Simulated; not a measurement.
**Run report: C11O, single-point calculation (part 1 of 2)**

C11O (slab, 12 atoms in the cell), computed with DFT, PBEsol, plane waves, PAW, no spin polarisation.

The structure derives from an entry of the Crystallography Open Database.

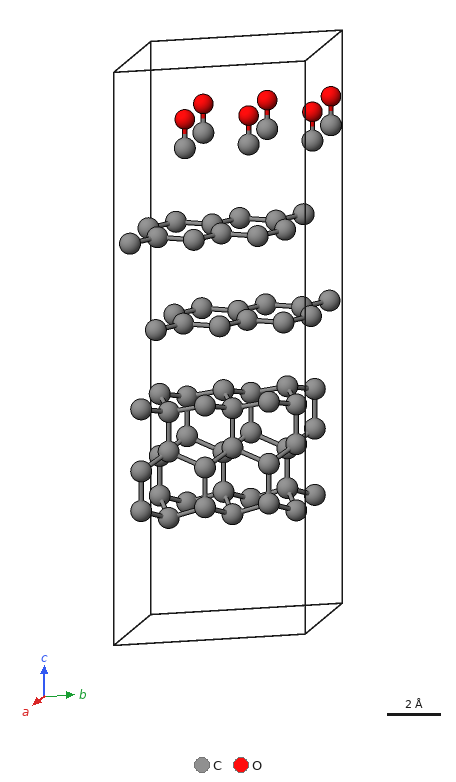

Fig. 1: The structure as given in the input (ball-and-stick view of the 2 × 3 repeat of the cell, with the vacuum cut short, seen slightly off an axis). Near neighbours in the crystal (not all of them lie inside the picture): C has 3 C at 1.44 to 1.53 Å; C has 4 C at 1.49 to 1.56 Å; C has 1 O at 1.13 Å; O has 1 C at 1.13 Å.

### The input
```yaml
crystal:
  lattice:
    - [2.4988149646, 0.0, 0.0]
    - [-1.2494074823, 2.1640372387, 0.0]
    - [0.0, 0.0, 28.9942861297]
  atoms:
    - { symbol: C, position: [0.3333333333, 0.6666666667, 0.2931612098] }
    - { symbol: C, position: [0.6666666667, 0.3333333333, 0.3111859602] }
    - { symbol: C, position: [0.6666666667, 0.3333333333, 0.3649138935] }
    - { symbol: C, position: [0.3333333333, 0.6666666667, 0.3829386438] }
    - { symbol: C, position: [0.3333333333, 0.6666666667, 0.4366665771] }
    - { symbol: C, position: [0.6670231464, 0.3329768536, 0.4489302228] }
    - { symbol: C, position: [0.4883471996, 0.5116528004, 0.5516022826] }
    - { symbol: C, position: [0.155300221, 0.844699779, 0.551664461] }
    - { symbol: C, position: [0.469416751, 0.530583249, 0.6768234855] }
    - { symbol: C, position: [0.8027572464, 0.1972427536, 0.6768319332] }
    - { symbol: C, position: [0.1368461231, -0.1368461231, 0.7886262284] }
    - { symbol: O, position: [0.1369513167, -0.1369513167, 0.8277122268] }
basis:
  ecutwfc: 420
kpoints:
  mp_grid: { grid: [12, 12, 1] }
hamiltonian:
  xc: pbesol
  pseudopotentials: { kind: paw, source: dft }
scf:
  occupations: { method: gaussian, width: 0.05 }
  mixing: { preconditioner: local_kerker }
output:
  forces: true
  eigenvalues: true
efield:
  axis: 3
  dipole_correction: true
  ramp_width: 0.04
```

Machine: 2 threads of AMD EPYC (Zen 3), 192 GiB of memory available, shared host.

Run as:
```bash
dft run input.yaml --threads 2 --pin off --max-ram 5120MiB --backend cpu --events-out ev --progress --plain --runs-dir out
```

### The program's output
```
Warning: basis.ecutwfc = 420 eV is below the records' recommended 930 eV, and the density's cutoff is lower with it unless basis.ecutrho_ratio is high enough to keep the records' density cutoff: compare with a run at a higher cutoff
Engine: dft, x86_64-unknown-linux-gnu
Pseudopotentials: kind: paw
Pseudopotential: C, paw, valence charge 4, recommended cutoff 820 eV (normal), C.paw
Pseudopotential: O, paw, valence charge 6, recommended cutoff 930 eV (normal), O.paw
Functional definition: PBEsol
  exchange = pbesol_x
  correlation = pbesol_c
Crystal: 12 atoms, lattice volume = 156.787 Å³
Basis set: ecut = 420 eV, 3031 PW (Γ), exchange–correlation on 40×40×450 points (8 copies of the dense FFT grid, shifted against one another)
Bands: 37, of which v1, the nominal top of the filled ones, is band 25 counted from 1 (24 counted from 0)
Symmetry: 2 space group operations
Space group: Cm (ITA 8), of the structure as read, at distance tolerance 5.4e-5 Å
k-points: 43 of 144 (time reversal used)
Non-local potential: C, projectors of the file, l = 0: 2, l = 1: 2
Non-local potential: O, projectors of the file, l = 0: 2, l = 1: 2, l = 2: 1
PAW form: soft (Blöchl's): semilocal exchange-correlation on the pseudo side does not see the compensation charge
PAW frozen core: C, regenerated for the run's functional, and the local potential with it (the file was generated under x = pbe(κ = 0.804, μ = 0.2195149727645171), c = pbe(β = 0.06672455060314922))
PAW frozen core: O, regenerated for the run's functional, and the local potential with it (the file was generated under x = pbe(κ = 0.804, μ = 0.2195149727645171), c = pbe(β = 0.06672455060314922))
PAW one-centre angular grid: C, 110 points (default); XC on 64 Gauss nodes
PAW one-centre angular grid: O, 110 points (default); XC on 64 Gauss nodes
Initial wavefunctions: pseudopotential atomic-orbital guess
Functional: x = pbesol(κ = 0.804, μ = 0.12345679012345678), c = pbesol(β = 0.046)
```

Time and hardware: the run behind this (12 atoms in its input) took 43 s on 2 threads of AMD EPYC 7R43 (Zen 3). The machine was shared, and the program was a development build.
